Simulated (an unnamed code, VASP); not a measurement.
# Cross-check of BiTeBr between VASP and the unnamed code

One calculation is typed for both programs; each brings its own data sets and cutoff. How far apart do they land?

Calculated with the unnamed code; plane waves, with VASP 6.6.1 beside it; single point at PBEsol.

### Step 1. The starting structure

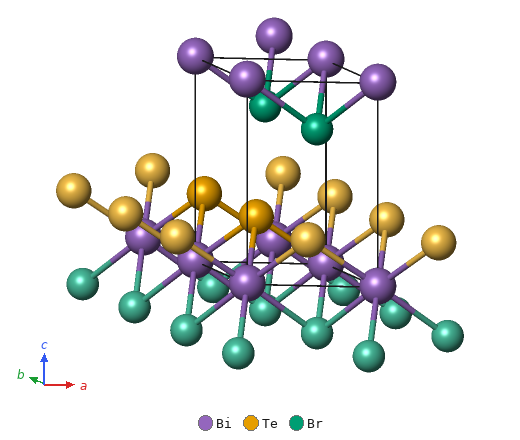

The cell as given, slightly off an axis (bismuth purple, tellurium orange, bromine teal). 1×2×1 cells are drawn. Some periodic images of atoms are drawn too.

### Step 2. The unnamed code: single point, PBEsol

The unnamed code runs on its default PAW (the set named soft_2) files.

A single point gives forces, pressure and levels at one fixed geometry, so differences don't come from the geometry; what else differs is listed under the comparison.

Input file input.yaml:

```yaml
crystal:
  lattice:
    - [4.3096251506, 0.0, 0.0]
    - [-2.1548125753, 3.7322448612, 0.0]
    - [0.0, 0.0, 6.80777322]
  atoms:
    - { symbol: Bi, position: [0.0, 0.0, 0.00614795] }
    - { symbol: Te, position: [0.3333333333, 0.6666666667, 0.26093199] }
    - { symbol: Br, position: [0.6666666667, 0.3333333333, 0.73292006] }
hamiltonian:
  xc: pbesol
  pseudopotentials: { kind: paw }
kpoints:
  mp_grid: { grid: [6, 6, 4] }
scf:
  occupations: { method: gaussian, width: 0.05 }
  n_extra_bands: 4
output:
  forces: true
  stress: true
  eigenvalues: true
```

Run with:

```sh
> dft run input.yaml --threads 2 --pin off --max-ram 4608MiB --backend cpu --events-out ev --progress --plain --runs-dir out
```

Numbers of over 12 decimals in the logs are rounded to 6 here.

The program printed:

```text
scf.n_extra_bands = 4 over 19 filled bands (N_el = 38.0): the run solves 23 bands
Engine: dft, aarch64-unknown-linux-gnu
Pseudopotentials: kind: paw
Pseudopotential: Bi, paw, valence charge 15, recommended cutoff 420 eV (normal), Bi.paw
Pseudopotential: Te, paw, valence charge 16, recommended cutoff 420 eV (normal), Te.paw
Pseudopotential: Br, paw, valence charge 7, recommended cutoff 420 eV (normal), Br.paw
Functional definition: PBEsol
  exchange = pbesol_x
  correlation = pbesol_c
Crystal: 3 atoms, lattice volume = 109.500 Å³
Basis set: ecut = 420 eV, 2153 PW (Γ), exchange–correlation on 60×60×96 points (8 copies of the dense FFT grid, shifted against one another)
Bands: 23, of which v1, the nominal top of the filled ones, is band 19 counted from 1 (18 counted from 0)
Symmetry: 6 space group operations
Space group: P3m1 (ITA 156), of the structure as read, at distance tolerance 4.8e-5 Å
k-points: 24 of 144 (time reversal used)
Non-local potential: Bi, projectors of the file, l = 0: 2, l = 1: 2, l = 2: 2, l = 3: 2
Non-local potential: Te, projectors of the file, l = 0: 2, l = 1: 2, l = 2: 2, l = 3: 2
Non-local potential: Br, projectors of the file, l = 0: 2, l = 1: 2, l = 2: 2
PAW form: soft (Blöchl's): semilocal exchange-correlation on the pseudo side does not see the compensation charge
PAW frozen core: Bi, regenerated for the run's functional, and the local potential with it (the file was generated under x = pbe(κ = 0.804, μ = 0.219515), c = pbe(β = 0.066725))
PAW frozen core: Te, regenerated for the run's functional, and the local potential with it (the file was generated under x = pbe(κ = 0.804, μ = 0.219515), c = pbe(β = 0.066725))
PAW frozen core: Br, regenerated for the run's functional, and the local potential with it (the file was generated under x = pbe(κ = 0.804, μ = 0.219515), c = pbe(β = 0.066725))
PAW one-centre angular grid: Bi, 590 points (default); XC on 64 Gauss nodes
PAW one-centre angular grid: Te, 590 points (default); XC on 64 Gauss nodes
PAW one-centre angular grid: Br, 110 points (default); XC on 64 Gauss nodes
Initial density: superposition of atomic densities (neutral atoms: chi_scale 0, normalization atom), corrected by the library's trained network
Initial wavefunctions: pseudopotential atomic-orbital guess
Functional: x = pbesol(κ = 0.804, μ = 0.123457), c = pbesol(β = 0.046)
SCF iter   1: F=—  HF=-21881.385744 eV  |F-HF|=—  |Δ(HF+E_count)|=         —  Δρ=1.91e-3  dr2=8.07e-3  ethr=1.77e-3  ⟨swp⟩=7.2  Hψ=2851  notcnv=0
preconditioner: auto → Resta (q_TF=auto, 2.287 Å⁻¹)  ε∞=4.0  [insulator: Δε(μ)=1.197 eV  Ē_g=8.743 eV  σ=0.050 eV  W_gap=1.00  n_scr=22 (ndim 8)  ℏωp=15.1 eV  f_vac=0.073  D(μ)=0.00/eV (n_scr^D=0)  ε∞_Penn≈4.0]
SCF iter   2: F=—  HF=-21881.382374 eV  |F-HF|=—  |Δ(HF+E_count)|=   3.37e-3  Δρ=9.65e-4  dr2=9.26e-4  ethr=2.12e-5  ⟨swp⟩=2.4  Hψ=1085  notcnv=0
SCF iter   3: F=—  HF=-21881.382507 eV  |F-HF|=—  |Δ(HF+E_count)|=   1.33e-4  Δρ=3.89e-4  dr2=1.69e-4  ethr=2.44e-6  ⟨swp⟩=2.6  Hψ=1030  notcnv=0
SCF iter   4: F=—  HF=-21881.382608 eV  |F-HF|=—  |Δ(HF+E_count)|=   1.01e-4  Δρ=1.09e-4  dr2=1.93e-5  ethr=4.44e-7  ⟨swp⟩=2.0  Hψ=686  notcnv=0
SCF iter   5: F=—  HF=-21881.382643 eV  |F-HF|=—  |Δ(HF+E_count)|=   3.54e-5  Δρ=2.14e-5  dr2=8.21e-7  ethr=5.09e-8  ⟨swp⟩=2.0  Hψ=738  notcnv=0
SCF iter   6: F=—  HF=-21881.382645 eV  |F-HF|=—  |Δ(HF+E_count)|=   1.53e-6  Δρ=8.78e-6  dr2=1.56e-7  ethr=2.63e-10  ⟨swp⟩=8.2  Hψ=3132  notcnv=0
SCF iter   7: F=-21881.382645 eV  HF=-21881.382645 eV  |F-HF|=2.87e-8  |Δ(HF+E_count)|=   2.04e-7  Δρ=2.54e-6  dr2=1.57e-8  ethr=2.63e-10  ⟨swp⟩=6.0  Hψ=2391  notcnv=0
SCF 1 converged in 7 iterations: F = -21881.382645 eV  dr2 = 1.57e-8
  greatest PAW one-centre occupation: 0.998 electrons in one spin orbital (limit 2), on the Te atom at site 1 (counted from 0), in its partial waves of l = 2
SCF converged after 7 iterations
Free energy (F): -21881.382645 eV
Harris-Foulkes:  -21881.382645 eV  (|F-HF|=2.87e-8)
Internal energy: -21881.382645 eV  (E = F + TS)
E sigma→0 (E₀):  -21881.382645 eV
Fermi energy:    6.067852 eV
--- Per-component energies (eV) ---
  E_band       = -466.440621
  E_kinetic    = 614.008393
  E_local      = -3803.280565  (includes V_loc(G=0)·N_el)
  E_nonlocal   = 326.182005
  E_hartree    = 1713.359806
  E_xc         = -534.605904
  E_vxc        = -351.199880  (∫ρ·V_xc dr)
  E_paw        = -17296.614076  (= ΣΔE_a)
  E_vpaw       = -678.873550  (= ΣTr[D̂ρ^β])
  E_aug_tail   = -0.000651  (compensation charges beyond the density's cutoff)
  E_ewald      = -2900.988489
  E_core_change = 0.556838  (= ΣΔE_core)
  E_smearing   = -0.000000  (= −TS)
  E_closure    = 0.000000  (closes the sum)
  Σ components = -21881.382645   (vs F -21881.382645, Δ=0.00e0)
--- Forces (eV/Å), atoms counted from 1 ---
  atom   1  Bi     0.00000000    -0.00000000    -0.02363772
  atom   2  Te    -0.00000000    -0.00000000    -0.08077749
  atom   3  Br     0.00000000     0.00000000     0.10444607
  max |Σ_I F_I| component: 3.09e-5 eV/Å
--- Stress (GPa, compression-positive) ---
       -1.095297       0.000000       0.000000
        0.000000      -1.095297      -0.000000
        0.000000      -0.000000      -1.019478
  P = ⅓ Tr σ = -1.0700 GPa (-10.700 kbar)
--- Band table (eV; the first three rows and the last of 24) ---
  k-point 0: bands = [... 15 lower, 3.7378, 4.7591, 4.9467, 4.9467, 7.0693, 7.9112, 7.9112, 11.6961]
  k-point 1: bands = [... 15 lower, 3.7277, 4.9895, 4.9895, 5.1264, 6.8933, 7.8215, 7.8215, 11.8349]
  k-point 2: bands = [... 15 lower, 3.7179, 5.0334, 5.0334, 5.4601, 6.6756, 7.7327, 7.7327, 11.7009]
  k-point 23: bands = [... 15 lower, 2.0861, 4.2849, 4.6877, 5.0261, 7.7470, 8.6174, 9.0106, 12.6002]
```

Wall time 5.7 s (2 threads of Arm Neoverse N1, shared host); peak memory 0.36 GiB.

The run ends at a pressure of -1.07 GPa, with forces up to 0.10 eV/Å.

### Step 3. VASP: single point, PBEsol

The same cell, functional, mesh and smearing now go to VASP, with its own data sets and cutoff.

Lines of VASP's logs that name or quote its potential files are left out.

Input file INCAR:

```
SYSTEM = BiTeBr
PREC = Accurate
ENCUT = 400
EDIFF = 1E-05
NELM = 100
ISMEAR = 0
SIGMA = 0.05
LREAL = .FALSE.
ALGO = Normal
GGA = PS
NBANDS = 20
LORBIT = 11
LWAVE = .FALSE.
LCHARG = .FALSE.
KPAR = 2
```

Input file POSCAR:

```
BiTeBr
1.0
    4.3096251506      0.0000000000      0.0000000000
   -2.1548125753      3.7322448612      0.0000000000
    0.0000000000      0.0000000000      6.8077732200
Bi Te Br
1 1 1
Direct
    0.0000000000      0.0000000000      0.0061479500
    0.3333333333      0.6666666667      0.2609319900
    0.6666666667      0.3333333333      0.7329200600
```

Input file KPOINTS:

```
Automatic mesh
0
Gamma
6 6 4
0 0 0
```

PAW data sets: Bi_d, Te and Br (PBE family, release 64).

Run with:

```sh
> mpirun -np 2 vasp_std
```

The program printed:

```text
[banner, memory and clock lines left out]
running    2 mpi-ranks, on    1 nodes
 distrk:  each k-point on    1 cores,    2 groups
 distr:  one band on    1 cores,    1 groups

 POSCAR found type information on POSCAR BiTeBr
 POSCAR found :  3 types and       3 ions
|                                                                             |
|               ----> ADVICE to this user running VASP <----                  |
|                                                                             |
|     You enforced a specific xc type in the INCAR file but a different       |
|     [... a line on the potential file left out ...]
|     I HOPE YOU KNOW WHAT YOU ARE DOING!                                     |
|                                                                             |

 LDA part: xc-table for (Slater+PW92), standard interpolation
 POSCAR, INCAR and KPOINTS ok, starting setup
 FFT: planning ... GRIDC
 FFT: planning ... GRID_SOFT
 FFT: planning ... GRID
 WAVECAR not read
 entering main loop
       N       E                     dE             d eps       ncg     rms          rms(c)
DAV:   1     0.207899237926E+03    0.20790E+03   -0.11031E+04   968   0.106E+03
DAV:   2     0.703822521513E+01   -0.20086E+03   -0.19417E+03  1128   0.289E+02
DAV:   3    -0.108545633896E+02   -0.17893E+02   -0.17739E+02  1164   0.987E+01
DAV:   4    -0.113505231362E+02   -0.49596E+00   -0.49547E+00  1140   0.198E+01
DAV:   5    -0.113694107311E+02   -0.18888E-01   -0.18887E-01  1376   0.356E+00    0.512E+00
DAV:   6    -0.110737809605E+02    0.29563E+00   -0.89344E-01  1124   0.548E+00    0.352E+00
DAV:   7    -0.110693427112E+02    0.44382E-02   -0.23033E-01  1160   0.223E+00    0.126E+00
DAV:   8    -0.110681951555E+02    0.11476E-02   -0.17648E-02  1100   0.906E-01    0.486E-01
DAV:   9    -0.110684646986E+02   -0.26954E-03   -0.30681E-03  1136   0.389E-01    0.106E-01
DAV:  10    -0.110684637231E+02    0.97552E-06   -0.23878E-04  1360   0.890E-02    0.666E-02
DAV:  11    -0.110684970099E+02   -0.33287E-04   -0.79621E-05  1100   0.458E-02    0.204E-02
DAV:  12    -0.110684973383E+02   -0.32845E-06   -0.35900E-06   708   0.144E-02
   1 F= -.11068497E+02 E0= -.11068497E+02  d E =-.169930E-13
```

OUTCAR, selected parts (step 3):

```text
ion  position               nearest neighbor table
   1  0.000  0.000  0.006-   2 3.03   2 3.03   2 3.03   3 3.11   3 3.11   3 3.11
   2  0.333  0.667  0.261-   1 3.03   1 3.03   1 3.03
   3  0.667  0.333  0.733-   1 3.11   1 3.11   1 3.11

  LATTYP: Found a hexagonal cell.
 ALAT       =     4.3096251506
 C/A-ratio  =     1.5796671363

 Subroutine GETGRP returns: Found  6 space group operations
 (whereof  6 operations were pure point group operations)

The static configuration has the point symmetry C_3v.

 Found     24 irreducible k-points:

   k-points           NKPTS =     24   k-points in BZ     NKDIM =     24   number of bands    NBANDS=     20

   dimension x,y,z NGX =    28 NGY =   28 NGZ =   48
   dimension x,y,z NGXF=    56 NGYF=   56 NGZF=   96

   ENCUT  =  400.0 eV  29.40 Ry    5.42 a.u.   7.03  7.03 11.10*2*pi/ulx,y,z

   NELECT =      28.0000    total number of electrons

 k-points in reciprocal lattice and weights: Automatic mesh
   0.00000000  0.00000000  0.00000000       0.007
   0.16666667 -0.00000000  0.00000000       0.042
   0.33333333 -0.00000000  0.00000000       0.042
   0.50000000  0.00000000  0.00000000       0.021
   0.16666667  0.16666667  0.00000000       0.042
   0.33333333  0.16666667  0.00000000       0.083
   0.33333333  0.33333333  0.00000000       0.014
   0.00000000  0.00000000  0.25000000       0.014
   0.16666667 -0.00000000  0.25000000       0.042
[...]
0.33333333  0.16666667  0.50000000       0.083
   0.33333333  0.33333333  0.50000000       0.014

 average (electrostatic) potential at core
       1-107.4494       2 -90.3912       3 -61.9315

 E-fermi :   3.1543

 k-point     1 :       0.0000    0.0000    0.0000
  band No.  band energies     occupation
    ...
     10       1.1943      2.00000
     11       1.1943      2.00000
     12       2.2230      2.00000
     13       2.3990      2.00000
     14       2.3990      2.00000
     15       4.5092      0.00000
     16       5.3635      0.00000
     17       5.3635      0.00000
     18       9.1514      0.00000
     19      10.1337      0.00000
    ...

 k-point     2 :       0.1667   -0.0000    0.0000
  band No.  band energies     occupation
    ...
     10       0.7830      2.00000
     11       0.9102      2.00000
     12       2.1018      2.00000
     13       2.2960      2.00000
     14       2.6767      2.00000
     15       4.7702      0.00000
     16       5.5892      0.00000
     17       5.6504      0.00000
     18       9.0076      0.00000
     19       9.9904      0.00000
    ...

 k-point     3 :       0.3333   -0.0000    0.0000
  band No.  band energies     occupation
    ...
     10       0.0650      2.00000
     11       0.4483      2.00000
     12       1.5428      2.00000
     13       2.1138      2.00000
     14       2.4603      2.00000
     15       4.8676      0.00000
     16       5.9504      0.00000
     17       6.5254      0.00000
     18       8.1174      0.00000
     19      10.4467      0.00000
    ...

  Total       -0.7612366     -0.7612366     -0.6965199     -0.0000000     -0.0000000      0.0000000
  in kB      -11.1382133    -11.1382133    -10.1912958     -0.0000000     -0.0000000      0.0000000
  external PRESSURE =     -10.8225741 kB  Pullay stress =       0.0000000 kB

  energy-cutoff  :      400.00
  volume of cell :      109.50
      direct lattice vectors                 reciprocal lattice vectors
     4.309625151  0.000000000  0.000000000     0.232038742  0.133967630  0.000000000
    -2.154812575  3.732244861  0.000000000     0.000000000  0.267935261  0.000000000
     0.000000000  0.000000000  6.807773220     0.000000000  0.000000000  0.146890910

 POSITION                                       TOTAL-FORCE (eV/Angst)
 -----------------------------------------------------------------------------------
      0.00000      0.00000      0.04185         0.000000      0.000000     -0.041842
     -0.00000      2.48816      1.77637        -0.000000     -0.000000     -0.059708
      2.15481      1.24408      4.98955        -0.000000     -0.000000      0.101550
 -----------------------------------------------------------------------------------
    total drift:                                0.000000     -0.000000      0.001601

  FREE ENERGIE OF THE ION-ELECTRON SYSTEM (eV)
  ---------------------------------------------------
  free  energy   TOTEN  =       -11.0684973383 eV

  energy  without entropy=      -11.0684973383  energy(sigma->0) =      -11.06849734

 total charge
# of ion       s       p       d       tot
------------------------------------------
    1        1.612   1.065   9.951  12.628
    2        1.400   1.922   0.021   3.343
    3        1.613   3.181   0.011   4.805
--------------------------------------------------
tot          4.625   6.168   9.983  20.776

[... 3 further parts left out ...]
```

The run ends at a pressure of -1.08 GPa, with forces up to 0.10 eV/Å.

### Step 4. Side by side

Known differences besides the PAW data sets themselves: the data sets hold 38 valence electrons in the unnamed code (default PAW (the set named soft_2) files) and 28 in VASP; the cutoff is 420 eV in the unnamed code and 400 eV in VASP; the unnamed code makes its cores anew for this functional, VASP keeps those of its PBE data sets; VASP leaves aspherical gradient terms in its spheres out (LASPH is not set), the unnamed code keeps them. Total energies have different zeros and are not compared.

Compared:

```
              quantity  unnamed  VASP  difference
        pressure (GPa)   -1.07  -1.08       +0.01
gap on the k mesh (eV)   1.215  1.209      +0.006
```

Forces (eV/Å; atoms numbered as in POSCAR):

```
atom       unnamed x, y, z          VASP x, y, z
 Bi1  0.000, 0.000, -0.024  0.000, 0.000, -0.042
 Te2  0.000, 0.000, -0.081  0.000, 0.000, -0.060
 Br3   0.000, 0.000, 0.104   0.000, 0.000, 0.102
```

The forces differ by 9.3 meV/Å r.m.s., which is 22.4 % of the r.m.s. force of 0.04 eV/Å (both taken over all components). The unnamed code's pressure holds a Pulay correction of 0.02 GPa; VASP's holds none.

### Step 5. Outcome

* r.m.s. force difference (single point, PBEsol): 9.3 meV/Å

The r.m.s. force difference is 9.3 meV/Å (single point, PBEsol), within the 12 meV/Å picked in this series as the mark of a large difference. How closely two codes agree says nothing of how well the functional describes the real material.

[Lines on the potential files, build, host, timing and source positions are cut from VASP's logs without a mark.]

[Logs are printed without paths, hosts, clocks, repeated set-up lines and the standing remarks that a program may print on its own settings, such as how far it seeks lower states.]

[Hosts, paths, dates, database ids (printed as entryN), source tags and the programs' standing remarks are cut or masked in the printed files.]
